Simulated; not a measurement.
# Bands by layer and vacuum level of the (111) face of CsCl-type MgRh (slab Mg6Rh5), part 2 of 3

How far below the vacuum do the levels of the (111) face of CsCl-type MgRh (slab Mg6Rh5) lie, and where along the normal do they sit?

DFT, PBEsol, plane-wave PAW, default files, scalar-relativistic (the session's first sound run).

So far, work function, upper face (eV): step 3 (relaxation) 3.62.

## (4) Layer-resolved bands, DOS and potential

This is the main run. States are solved along the surface zone's path and weighed by where they lie along the normal, since photoemission sees the top layers.

input.yaml

```yaml
crystal:
  lattice:
    - [4.3829306725, 0.0, 0.0]
    - [2.1914653363, 3.7957293054, 0.0]
    - [0.0, 0.0, 22.9466197714]
  atoms:
    - { symbol: Mg, position: [0.0, 0.0, 0.6926176114] }
    - { symbol: Rh, position: [0.3333333333, 0.3333333333, 0.6519022021] }
    - { symbol: Mg, position: [0.6666666667, 0.6666666667, 0.6163157244] }
    - { symbol: Rh, position: [0.0, 0.0, 0.57797767] }
    - { symbol: Mg, position: [0.3333333333, 0.3333333333, 0.538988835] }
    - { symbol: Rh, position: [0.6666666667, 0.6666666667, 0.5] }
    - { symbol: Mg, position: [0.0, 0.0, 0.461011165] }
    - { symbol: Rh, position: [0.3333333333, 0.3333333333, 0.42202233] }
    - { symbol: Mg, position: [0.6666666667, 0.6666666667, 0.3836842756] }
    - { symbol: Rh, position: [0.0, 0.0, 0.3480977979] }
    - { symbol: Mg, position: [0.3333333333, 0.3333333333, 0.3073823886] }
kpoints:
  mp_grid: { grid: [12, 12, 1] }
scf:
  occupations: { method: fermi_dirac, width: 0.05 }
  n_extra_bands: 12
hamiltonian:
  xc: pbesol
  pseudopotentials: { kind: paw }
output:
  forces: true
  write_potential: true
  volumetric_format: []
  dos:
    projected: true
    de: 0.05
    e_range: [-30, 12]
    method: { smearing: { sigma: 0.15, scheme: gaussian } }
  eigenstates:
    kpoints:
      - [-0.33333333, 0.33333333, 0.0]
      - [-0.375, 0.3125, 0.0]
      - [-0.41666667, 0.29166667, 0.0]
      - [-0.45833333, 0.27083333, 0.0]
      - [0.5, 0.25, 0.0]
      - [0.45833333, 0.22916667, 0.0]
      # [... 30 more points ...]
      - [-0.375, 0.25, 0.0]
      - [-0.35416667, 0.29166667, 0.0]
    e_range: [-8.0, 4.0]
    unfold:
      supercell_matrix: [[1, 0, 0], [0, 1, 0], [0, 0, 1]]
      layers:
        axis: 3
        edges: [0.133065, 0.402853, 0.404528, 0.595472, 0.597146, 0.866935]
```

Launch:

```console
$ dft run input.yaml --threads 4 --pin off --max-ram 14336MiB --backend cpu --events-out ev --progress --plain --runs-dir out
```

Numbers of over 12 decimals in the logs are rounded to 6 here.

The log of the run:

```text
[...]
Crystal: 11 atoms, lattice volume = 381.750 Å³
Basis set: ecut = 420 eV, 7487 PW (Γ), exchange–correlation on 60×60×320 points (8 copies of the dense FFT grid, shifted against one another)
Bands: 85, of which v1, the nominal top of the filled ones, is band 73 counted from 1 (72 counted from 0)
Symmetry: 12 space group operations
[...]
k-points: 19 of 144
[...]
SCF iter   1: F=—  HF=-43167.535495 eV  |F-HF|=—  |Δ(HF+E_count)|=         —  Δρ=4.91e-3  dr2=9.72e-1  ethr=1.77e-3  ⟨swp⟩=8.5  Hψ=6756  notcnv=0  defer=10
[...]
SCF iter   8: F=-43167.461358 eV  HF=-43167.461358 eV  |F-HF|=1.86e-7  |Δ(HF+E_count)|=   2.54e-7  Δρ=3.02e-6  dr2=4.34e-8  ethr=6.90e-11  ⟨swp⟩=19.4  Hψ=13137  notcnv=0
SCF 1 converged in 8 iterations: F = -43167.461358 eV  dr2 = 4.34e-8
[...]
SCF converged after 8 iterations
Free energy (F): -43167.461358 eV
[...]
Internal energy: -43167.418057 eV  (E = F + TS)
E sigma→0 (E₀):  -43167.439708 eV
Entropy (-TS):   -0.043301 eV (-3.936 meV/atom)
Fermi energy:    3.783397 eV
[...]
--- Forces (eV/Å), atoms counted from 1 ---
  atom   1  Mg     0.00000000    -0.00000000     0.00239982
  atom   2  Rh    -0.00000000    -0.00000000     0.00115528
  atom   3  Mg    -0.00000000     0.00000000     0.00319194
  atom   4  Rh     0.00000000    -0.00000000     0.09424566
  atom   5  Mg     0.00000000    -0.00000000    -0.30262750
  atom   6  Rh    -0.00000000     0.00000000    -0.00000000
  atom   7  Mg    -0.00000000     0.00000000     0.30262750
  atom   8  Rh    -0.00000000     0.00000000    -0.09424566
  atom   9  Mg     0.00000000    -0.00000000    -0.00319194
  atom  10  Rh     0.00000000     0.00000000    -0.00115528
  atom  11  Mg    -0.00000000     0.00000000    -0.00239982
  max |Σ_I F_I| component: 5.72e-17 eV/Å
--- Band table (eV; the first three rows and the last of 19) ---
  k-point 0: bands = [... 69 lower, 3.4003, 3.4003, 4.0909, 4.1036, 4.1036, 5.6883, 6.8659, 7.6039, ... 8 higher]
  k-point 1: bands = [... 69 lower, 3.3720, 3.4047, 3.9538, 4.0935, 4.2373, 5.7924, 6.9373, 7.6330, ... 8 higher]
  k-point 2: bands = [... 69 lower, 3.2936, 3.4353, 3.6199, 4.0629, 4.5242, 5.9888, 6.4443, 6.9603, ... 8 higher]
  k-point 18: bands = [... 69 lower, 3.0749, 3.0749, 3.0857, 3.6879, 3.7289, 3.7289, 4.7415, 4.7415, ... 8 higher]
```

It took 31 s on 4 threads of Arm Neoverse V1, shared host; peak memory 1.4 GiB; 2 min of CPU time.

Numbers from this step:

| Item | Value |
| --- | --- |
| zero of energy | Fermi level |
| share of occupied states in no projected shell | 0.0295 of the occupied states in the window |
| DOS at the Fermi level | 5.455 states/eV/cell |
| work function, upper face | 3.623 eV |
| work function, lower face | 3.623 eV |

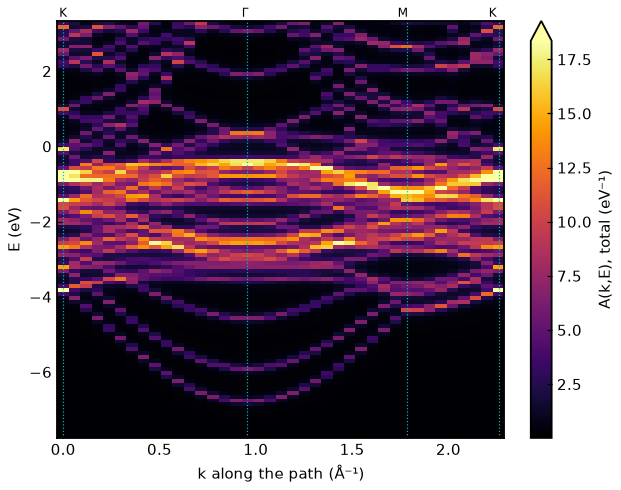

A(k,E), total over k along the path and E. Zero: Fermi level.

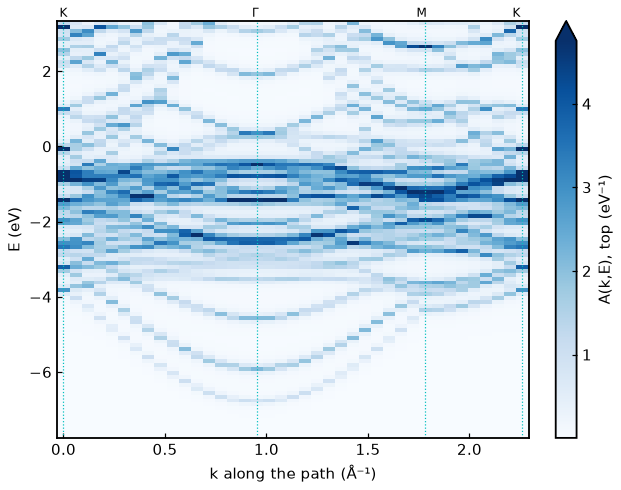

A(k,E), top over k along the path and E. Zero: Fermi level.

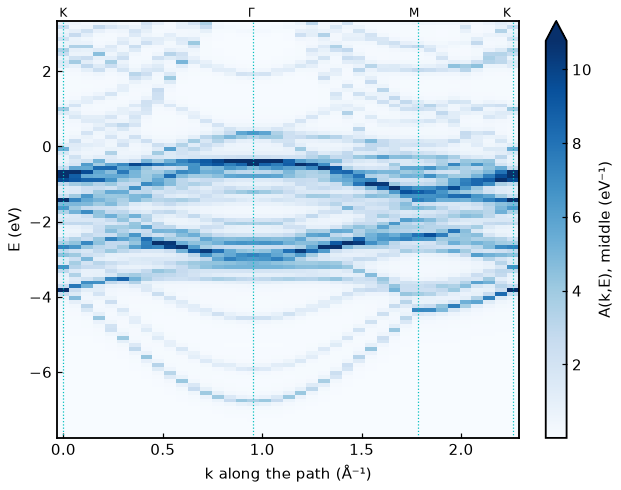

A(k,E), middle over k along the path and E. Zero: Fermi level.

Peaks of A(k,E) at the labelled points: for each region the eleven nearest the zero at most, each over 6 % of that point's highest, and the highest may be left out; weight and spread sum the levels within three half widths or 0.3 eV, so near peaks share levels. Peaks of the spectral function, the first 40 of 99 rows:

| point | weight on | E (eV) | A (1/eV) | weight near the peak | rms spread of levels (eV) |
| --- | --- | --- | --- | --- | --- |
| K | total | -2.04 | 8.068 | 2 | 0.061 |
| K | total | -1.92 | 8.253 | 4 | 0.164 |
| K | total | -1.66 | 14.26 | 7 | 0.173 |
| K | total | -1.44 | 21.77 | 6 | 0.108 |
| K | total | -0.88 | 21.36 | 9 | 0.084 |
| K | total | -0.78 | 25.38 | 9 | 0.084 |
| K | total | -0.72 | 26.79 | 9 | 0.084 |
| K | total | -0.06 | 17.2 | 3 | 0.019 |
| K | total | 0.96 | 12.87 | 2 | 0 |
| K | total | 2.18 | 6.689 | 1 | 0 |
| K | total | 2.5 | 12.93 | 2 | 0 |
| K | top | -2.54 | 4.572 | 1.134 | 0.077 |
| K | top | -2.04 | 2.647 | 0.751 | 0.06 |
| K | top | -1.92 | 3.218 | 1.105 | 0.152 |
| K | top | -1.66 | 2.739 | 1.791 | 0.198 |
| K | top | -1.44 | 5.334 | 1.362 | 0.1 |
| K | top | -0.88 | 5.472 | 2.167 | 0.084 |
| K | top | -0.78 | 6.141 | 2.167 | 0.084 |
| K | top | -0.06 | 5.949 | 1.011 | 0.018 |
| K | top | 0.96 | 4.014 | 0.624 | 0 |
| K | top | 2.18 | 1.946 | 0.292 | 0 |
| K | top | 2.5 | 3.373 | 0.519 | 0 |
| K | middle | -2.54 | 4.903 | 1.689 | 0.076 |
| K | middle | -2.04 | 2.672 | 0.479 | 0.055 |
| K | middle | -1.92 | 1.769 | 1.757 | 0.155 |
| K | middle | -1.66 | 8.671 | 3.373 | 0.136 |
| K | middle | -1.44 | 10.96 | 3.234 | 0.114 |
| K | middle | -0.88 | 10.25 | 4.597 | 0.083 |
| K | middle | -0.72 | 14.59 | 4.597 | 0.083 |
| K | middle | -0.08 | 5.427 | 0.96 | 0.02 |
| K | middle | 0.96 | 4.733 | 0.734 | 0 |
| K | middle | 2.18 | 2.723 | 0.405 | 0 |
| K | middle | 2.5 | 6.065 | 0.945 | 0 |
| Γ | total | -2.58 | 14.71 | 6 | 0.169 |
| Γ | total | -2.44 | 14.52 | 4 | 0.072 |
| Γ | total | -2.02 | 13.27 | 2 | 0 |
| Γ | total | -1.44 | 11.31 | 4 | 0.129 |
| Γ | total | -1.2 | 13.55 | 4 | 0.129 |
| Γ | total | -0.78 | 13.85 | 5 | 0.137 |
| Γ | total | -0.62 | 10.28 | 8 | 0.155 |

The DOS has structure finer than the step of the table below, so its rows give means over 1 eV, whole bins alone (the curve runs from -8.62 to 4.67 eV). Peaks (eV: height): total -3.5: 9.66, -2.5: 20.2, -0.7: 22.7, 2.1: 6.29; Rh 4d -2.5: 17.3, -0.8: 20.6; Mg 3s -3.5: 2.43, -2.7: 1.59, 0.3: 1.10, 2.1: 1.11; Rh 5s -4.2: 1.49, -2.6: 1.44, 0.9: 1.47, 2.1: 1.59; Mg 3p* 1.2: 1.17, 3.5: 2.25.

* holds the states left over by the projection beside any projected weight of its own, shared among the starred shells. The DOS by E, zero at the Fermi level; means over each step; values in states/eV/cell:

| E (eV) | total | Rh 4d | Mg 3s | Rh 5s | Mg 3p* | Rh 5p* |
| --- | --- | --- | --- | --- | --- | --- |
| -8 | 0 | 0 | 0 | 0 | 0 | 0 |
| -7 | 0.177 | 3.6e-4 | 0.0818 | 0.0941 | 2.7e-4 | 7.1e-4 |
| -6 | 0.940 | 0.0160 | 0.428 | 0.486 | 0.00244 | 0.00789 |
| -5 | 1.69 | 0.136 | 0.707 | 0.820 | 0.00697 | 0.0196 |
| -4 | 4.80 | 2.06 | 1.44 | 1.23 | 0.0302 | 0.0475 |
| -3 | 10.8 | 8.20 | 1.41 | 0.869 | 0.146 | 0.142 |
| -2 | 13.2 | 11.7 | 0.532 | 0.411 | 0.307 | 0.267 |
| -1 | 20.3 | 18.3 | 0.810 | 0.572 | 0.304 | 0.264 |
| 0 | 7.75 | 5.72 | 0.942 | 0.580 | 0.272 | 0.236 |
| 1 | 4.13 | 0.947 | 0.718 | 0.941 | 0.829 | 0.695 |
| 2 | 3.91 | 0.901 | 0.607 | 0.820 | 0.859 | 0.718 |
| 3 | 5.01 | 0.602 | 0.816 | 0.665 | 1.60 | 1.33 |
| 4 | 3.89 | 0.224 | 0.302 | 0.300 | 1.67 | 1.39 |

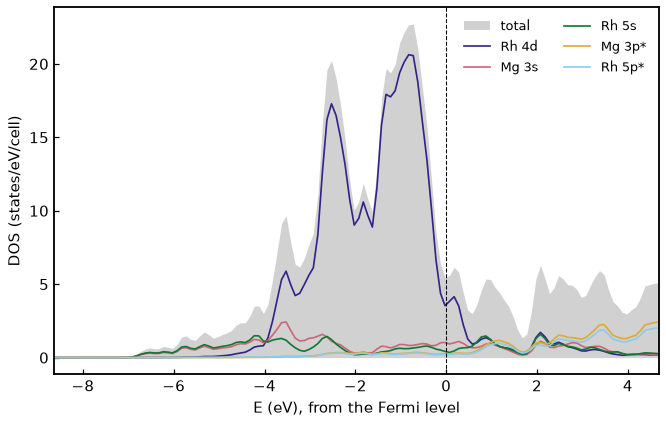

DOS, plotted against E.

Sums over each group's atoms; a table of it gives point samples, which can step over narrow peaks. The DOS of the group by E, zero at the Fermi level; 7 of 10 lines; values in states/eV:

| E (eV) | other layers: Rh 4d | layer 2: Rh 4d | middle: Rh 4d | other layers: Rh 5s | other layers: Mg 3s | middle: Mg 3s | layer 1: Mg 3s |
| --- | --- | --- | --- | --- | --- | --- | --- |
| -8 | 0 | 0 | 0 | 0 | 0 | 0 | 0 |
| -7 | 2.0e-5 | 1.1e-5 | 0 | 0.00932 | 0.00296 | 0.00750 | 5.4e-4 |
| -6 | 0.00648 | 0.00280 | 0.00145 | 0.248 | 0.0932 | 0.159 | 0.0218 |
| -5 | 0.0575 | 0.0160 | 0.0321 | 0.501 | 0.217 | 0.199 | 0.0621 |
| -4 | 0.594 | 0.139 | 0.300 | 0.648 | 0.329 | 0.445 | 0.158 |
| -3 | 3.87 | 0.873 | 0.962 | 0.298 | 0.544 | 0.217 | 0.327 |
| -2 | 5.58 | 2.40 | 1.61 | 0.146 | 0.143 | 0.0533 | 0.102 |
| -1 | 11.4 | 4.58 | 3.61 | 0.265 | 0.371 | 0.127 | 0.279 |
| 0 | 2.39 | 0.693 | 0.837 | 0.246 | 0.388 | 0.200 | 0.311 |
| 1 | 0.670 | 0.207 | 0.222 | 0.633 | 0.318 | 0.265 | 0.133 |
| 2 | 0.823 | 0.189 | 0.399 | 0.843 | 0.401 | 0.0943 | 0.291 |
| 3 | 0.305 | 0.110 | 0.0617 | 0.333 | 0.281 | 0.220 | 0.225 |
| 4 | 0.127 | 0.0330 | 0.0375 | 0.0970 | 0.0627 | 0.100 | 0.0279 |

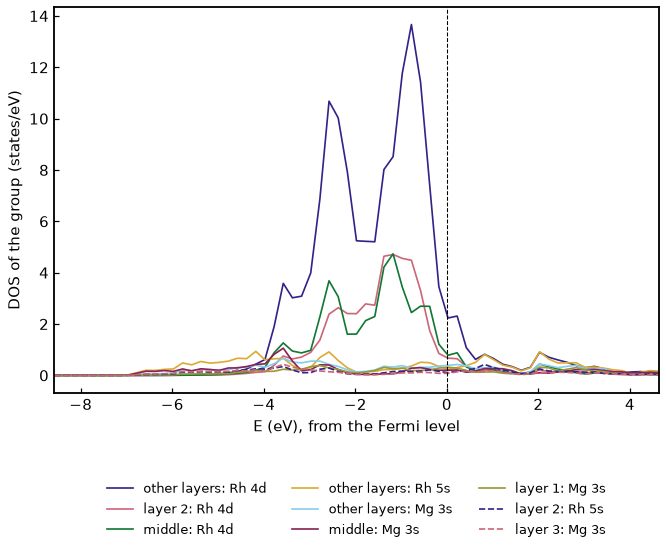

DOS of the group, plotted against E.

This run's widths, added to any smearing of the DOS itself: Gaussian 0.6 eV, Lorentzian 0.1 eV plus 0.05 an eV of depth. Table of intensity by binding energy, zero at the Fermi level; values in % of the maximum within 13 eV:

| binding energy (eV) | 21.2 eV | 150 eV | 1486.7 eV | 5414.7 eV | 8047.8 eV |
| --- | --- | --- | --- | --- | --- |
| -1 | 1.39 | 1.42 | 1.41 | 1.45 | 1.50 |
| 0 | 24.2 | 24.8 | 24.7 | 25.7 | 26.6 |
| 1 | 99.2 | 99.3 | 99.2 | 99.0 | 98.9 |
| 2 | 64.1 | 64.3 | 64.2 | 64.5 | 64.9 |
| 3 | 42.2 | 44.2 | 43.6 | 47.0 | 50.1 |
| 4 | 12.1 | 15.4 | 13.7 | 19.2 | 24.5 |
| 5 | 2.17 | 4.38 | 3.20 | 7.09 | 10.9 |
| 6 | 0.804 | 2.11 | 1.41 | 3.74 | 5.99 |
| 7 | 0.380 | 0.718 | 0.542 | 1.15 | 1.75 |
| 8 | 0.233 | 0.297 | 0.264 | 0.378 | 0.488 |

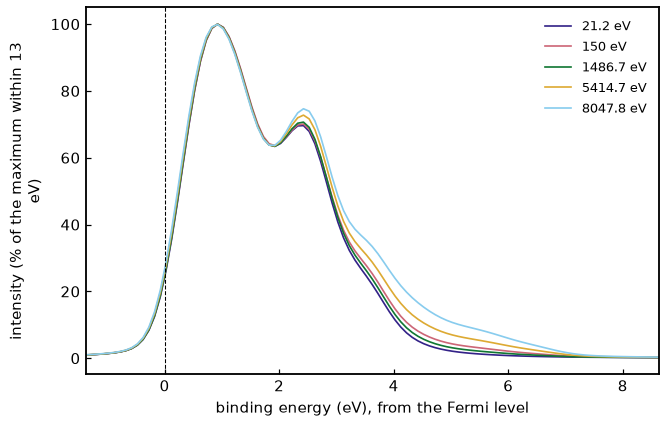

Intensity, plotted against binding energy.

Maxima picked by a test of local sharpness, so broad peaks and shoulders can be missing; peaks within 0.45 eV of a curve's cut are left out. Valence peaks, by row:

| photon energy (eV) | binding energy (eV) | height (% of the maximum within 13 eV) | main shell | its share (%) |
| --- | --- | --- | --- | --- |
| 21.2 | 2.4 | 69.82 | Rh 4d | 99.51 |
| 21.2 | 0.95 | 100 | Rh 4d | 99.69 |
| 150 | 2.4 | 70.23 | Rh 4d | 94.94 |
| 150 | 0.95 | 100 | Rh 4d | 96.9 |
| 1487 | 2.4 | 70.8 | Rh 4d | 97.89 |
| 1487 | 0.9 | 100 | Rh 4d | 98.75 |
| 5415 | 2.4 | 72.78 | Rh 4d | 92.04 |
| 5415 | 0.9 | 100 | Rh 4d | 95.29 |
| 8048 | 2.45 | 74.75 | Rh 4d | 86.18 |
| 8048 | 0.9 | 100 | Rh 4d | 92.06 |

The planar mean, electrostatic potential oscillates, so the rows of the table below give means over windows of 1.72 Å about each position, cut where the curve ends. Its maxima inside the range that stand out by 2 % of the span (Å: eV): 8.9: -7.85, 10.6: -7.06, 12.3: -7.06, 14.1: -7.85. Its minima: 8.0: -10.3, 9.6: -9.83, 11.5: -9.75, 13.3: -9.83, 14.9: -10.3.

From the Fermi level. Table of planar mean, electrostatic potential by z; means over each step:

| z (Å) | planar mean, electrostatic potential (eV) |
| --- | --- |
| 0.86 | 3.62 |
| 2.58 | 3.62 |
| 4.30 | 3.56 |
| 6.02 | 1.21 |
| 7.74 | -8.46 |
| 9.46 | -8.82 |
| 11.18 | -8.46 |
| 12.90 | -8.54 |
| 14.62 | -9.08 |
| 16.34 | -2.02 |
| 18.06 | 3.39 |
| 19.78 | 3.62 |
| 21.50 | 3.62 |

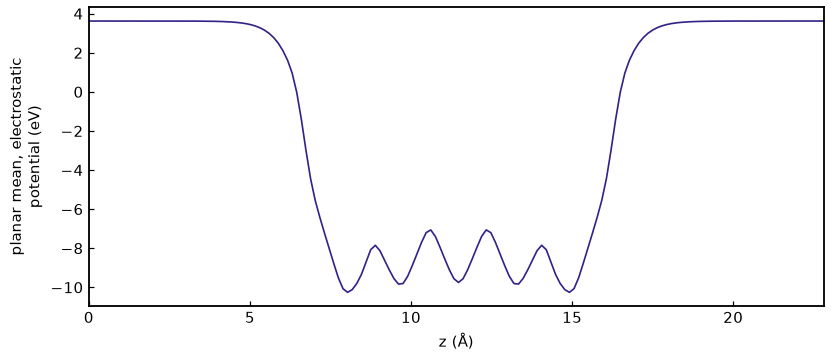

Planar mean, electrostatic potential, plotted against z.

Shapes are the site's partial DOS without matrix elements, which overweights lines from ligand s bands. The intensity by emission energy less the core level's binding energy, zero at the Fermi level; read off at these points; values in % of the unpolarised maximum:

| emission energy less the core level's binding energy (eV) | Mg L2,3 | Rh L-beta2 |
| --- | --- | --- |
| -8.50 | 0.639 | 4.16 |
| -8.00 | 0.942 | 4.89 |
| -7.50 | 1.72 | 5.83 |
| -7.00 | 5.56 | 7.08 |
| -6.50 | 14.8 | 8.79 |
| -6.00 | 24.3 | 11.2 |
| -5.50 | 34.6 | 14.7 |
| -5.00 | 40.4 | 19.9 |
| -4.50 | 54.4 | 27.7 |
| -4.00 | 76.5 | 38.8 |
| -3.50 | 98.7 | 53.1 |
| -3.00 | 79.7 | 69.1 |
| -2.50 | 64.1 | 83.6 |
| -2.00 | 30.6 | 93.8 |
| -1.50 | 35.0 | 99.4 |
| -1.32 | 41.2 | 100.0 |
| -1.00 | 48.7 | 97.7 |
| -0.50 | 53.0 | 84.0 |
| 0.00 | 29.7 | 62.2 |
| 0.50 | 1.55 | 42.2 |
| 1.00 | 0.512 | 28.4 |

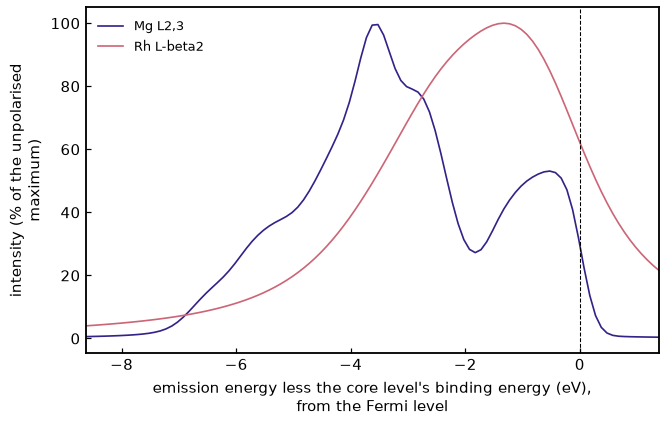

Intensity, plotted against emission energy less the core level's binding energy.

Recipe: projected DOS times atomic cross section and asymmetry factor (unpolarised light, 60° from the beam), occupied states only, Fermi edge at 300 K, a Lorentzian width of 0.1 eV growing by 0.05 eV per eV of binding energy, and a resolution of 0.6 eV. Each atom is damped by exp[−depth/(λ cos θ)], θ = 45° from the normal, λ from the universal curve. Curves are cut 10 eV under the photon energy, above any shell that the free atom's threshold puts out of reach, or at the lower edge of the window: 8.7 eV at 21.2 eV, 8.7 eV at 150 eV, 8.7 eV at 1486.7 eV, 8.7 eV at 5414.7 eV and 8.7 eV at 8047.8 eV. A star in tables and legends marks shells that hold the states left over by the projection (2.9 % of the filled ones), a stand-in for orbitals that the files don't project on. Matrix elements of the solid and inelastic losses aren't modelled, nor non-dipole terms, which matter above 3 keV.

How the area divides among the shells (%):

| shell | 21.2 eV | 150 eV | 1486.7 eV | 5414.7 eV | 8047.8 eV |
| --- | --- | --- | --- | --- | --- |
| Mg 3s | 0.6 | 5.1 | 1.6 | 3.3 | 4.2 |
| Rh 5s | 0.1 | 2.3 | 1.8 | 9.1 | 15.8 |
| Rh 4d | 99.2 | 92.1 | 96.5 | 87.3 | 79.5 |

Regions along c: top from 13.7 to 19.9 Å, middle from 9.3 to 13.7 Å.

States with weight above 0.08 nearest the zero at K of the zone, within the window kept, -6.8 to 3.3 eV (levels that the program groups as degenerate share a row):

| E (eV) | weight, total | weight, top | weight, middle |
| --- | --- | --- | --- |
| -1.42 | 1.00 | 0.19 | 0.61 |
| -0.94 | 1.00 | 0.28 | 0.42 |
| -0.89 | 2.00 | 0.52 | 0.94 |
| -0.80 | 2.00 | 0.47 | 1.04 |
| -0.76 | 1.00 | 0.28 | 0.43 |
| -0.71 | 2.00 | 0.41 | 1.15 |
| -0.70 | 1.00 | 0.20 | 0.60 |
| -0.10 | 1.00 | 0.25 | 0.50 |
| -0.05 | 2.00 | 0.77 | 0.46 |
| 0.96 | 2.00 | 0.62 | 0.73 |

States with weight above 0.08 nearest the zero at Γ of the zone, within the window kept, -6.8 to 3.3 eV (levels that the program groups as degenerate share a row):

| E (eV) | weight, total | weight, top | weight, middle |
| --- | --- | --- | --- |
| -1.47 | 1.00 | 0.43 | 0.14 |
| -1.43 | 1.00 | 0.47 | 0.07 |
| -1.19 | 2.00 | 0.61 | 0.78 |
| -0.79 | 2.00 | 0.57 | 0.84 |
| -0.62 | 1.00 | 0.25 | 0.50 |
| -0.48 | 2.00 | 0.62 | 0.74 |
| -0.47 | 1.00 | 0.12 | 0.76 |
| -0.38 | 2.00 | 0.26 | 1.45 |
| 0.31 | 1.00 | 0.37 | 0.26 |
| 0.32 | 2.00 | 0.38 | 1.22 |

States with weight above 0.08 nearest the zero at M of the zone, within the window kept, -6.8 to 3.3 eV (levels that the program groups as degenerate share a row):

| E (eV) | weight, total | weight, top | weight, middle |
| --- | --- | --- | --- |
| -1.06 | 1.00 | 0.29 | 0.41 |
| -0.81 | 1.00 | 0.28 | 0.43 |
| -0.74 | 1.00 | 0.21 | 0.56 |
| -0.62 | 1.00 | 0.27 | 0.45 |
| -0.60 | 1.00 | 0.24 | 0.50 |
| -0.32 | 1.00 | 0.31 | 0.37 |
| -0.23 | 1.00 | 0.17 | 0.66 |
| 0.09 | 1.00 | 0.23 | 0.52 |
| 0.64 | 1.00 | 0.36 | 0.27 |
| 0.98 | 1.00 | 0.34 | 0.31 |

The largest force component on a free atom is 0.003 eV/Å, so the atoms are at rest for these settings too. At the Fermi level the DOS is 5.45 states/eV a cell, and on the broadened curves Rh 4d holds 66 % of the total there.

(Continued in part 3 of 3.)

[Logs are printed without paths, hosts, clocks, repeated set-up lines and the standing remarks that a program may print on its own settings, such as how far it seeks lower states.]

[Hosts, paths, dates, database ids (printed as entryN), source tags and the programs' standing remarks are cut or masked in the printed files.]

[Maps of the electrostatic potential energy from the program leave out the sawtooth potential of an applied field or a dipole correction, so their vacuum need not be flat; work functions include it.]
